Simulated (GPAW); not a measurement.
Consider Cu2S (I4_1/amd).

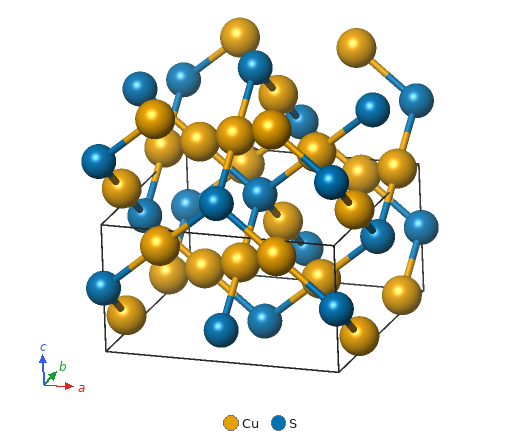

The structure (copper orange, sulfur blue). 1×1×2 conventional cells are drawn. Some periodic images of atoms are drawn too.

```
Cu S
1.0
    -3.50312    3.50312    1.90285
     3.50312   -3.50312    1.90285
     3.50312    3.50312   -1.90285
Cu S
4 2
Direct
  0.87500 0.12500 0.25000
  0.37500 0.12500 0.25000
  0.87500 0.62500 0.75000
  0.87500 0.12500 0.75000
  0.50000 0.50000 0.00000
  0.25000 0.75000 0.50000
```

Absorber: atom 5, with 4 Cu at 2.26 Å (tetrahedral, site symmetry -4m2). Method: GPAW, LDA, excited-electron core hole (neutral cell), 18-atom cell with 7.0 Å between holes, 4×4×4 k points, dipole transitions, Gaussian full width 0.9 eV up to 4 eV, rising linearly to 3.5 eV at 25 eV.

Question: What does the S K edge look like?

Main maxima up to 24 eV above the zero (height): 2.0 eV (1.90), 5.3 eV (1.44) and 10.1 eV (0.94). A K edge sees empty p states on the absorber. The total-energy difference is 2474.46 eV. One term is added: -16.82 eV, since the hole is spin-paired here and a spin-polarised one costs that much less in the free atom (computed apart). The photon energy is then 2457.64 eV. The functional leaves an error in such absolute values: in the free atom LDA prices this hole 9.1 eV below PBE (computed apart), and PBE is itself good to a few eV.

The S K spectrum (energy from the lowest empty level; intensity scaled to a mean of 1 over the first 20 eV; polarised curves are means over the symmetry-equivalent atoms):

| E (eV) | isotropic | ε ⊥ c | ε ∥ c |
| --- | --- | --- | --- |
| -2.0 | 0.00 | 0.00 | 0.00 |
| -0.5 | 0.06 | 0.07 | 0.03 |
| 1.0 | 1.56 | 1.70 | 1.29 |
| 2.5 | 1.79 | 1.22 | 2.93 |
| 4.0 | 0.66 | 0.45 | 1.09 |
| 5.5 | 1.41 | 1.55 | 1.13 |
| 7.0 | 1.01 | 1.01 | 1.01 |
| 8.5 | 0.83 | 1.06 | 0.38 |
| 10.0 | 0.94 | 1.12 | 0.57 |
| 11.5 | 0.86 | 0.92 | 0.75 |
| 13.0 | 0.86 | 0.80 | 0.98 |
| 14.5 | 0.87 | 0.83 | 0.94 |
| 16.0 | 0.87 | 0.86 | 0.88 |
| 17.5 | 0.83 | 0.79 | 0.92 |
| 19.0 | 0.80 | 0.76 | 0.88 |
| 20.5 | 0.78 | 0.75 | 0.84 |
| 22.0 | 0.77 | 0.74 | 0.83 |
| 23.5 | 0.86 | 0.81 | 0.94 |
| 25.0 | 0.94 | 0.90 | 1.00 |
| 26.5 | 0.90 | 0.89 | 0.91 |
| 28.0 | 0.82 | 0.82 | 0.83 |
| 29.5 | 0.81 | 0.82 | 0.80 |
| 31.0 | 0.85 | 0.88 | 0.79 |

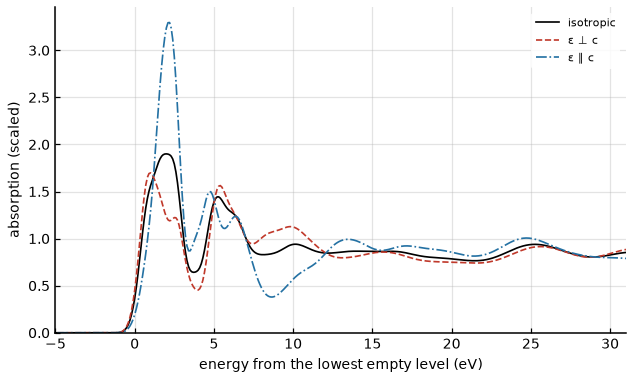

The S K edge.

The unit cell's mesh shows no gap over 0.35 eV. That is right for a metallic compound; for a small-gap or correlated insulator it would be the fault of the functional or of the assumed magnetic order, and the hole would be screened too well. The mesh is coarse (0.28 Å⁻¹ between points), so small maxima may be mesh ripples. Lifetime broadening is put in by hand, and intensities beyond about 20 eV depend on it and on the partial waves. The structure is a computed Materials Project entry and may be a hypothetical form.

What the underlying runs cost (GPAW, LDA, Cu2S, cutoff 430 eV), all on 4 MPI ranks of Intel Xeon Platinum 8488C (Sapphire Rapids), shared host:

| run | atoms | k-mesh | spectrum's k-mesh | empty bands | core hole | wall time |
| --- | --- | --- | --- | --- | --- | --- |
| SCF | 6 | 7×7×7 | – | – | – | 20 s |
| core-level spectrum | 18 | 3×3×3 | 4×4×4 | 169 | XCH | 2.9 min |

[Banner, clock and machine lines of the logs are left out without a mark of their own.]

[Logs are printed without paths, hosts, clocks, repeated set-up lines and the standing remarks that a program may print on its own settings, such as how far it seeks lower states.]

[Hosts, paths, dates, database ids (printed as entryN), source tags and the programs' standing remarks are cut or masked in the printed files.]

[Lists of maxima count a maximum above −3 eV only where it reaches 4 % of the highest in the window and stands out from its surroundings by 2 % of it (1.5 % where it reaches 55 %); shoulders and weaker maxima are passed over, and of the rest the first, up to two pre-edge ones and the few strongest are named.]
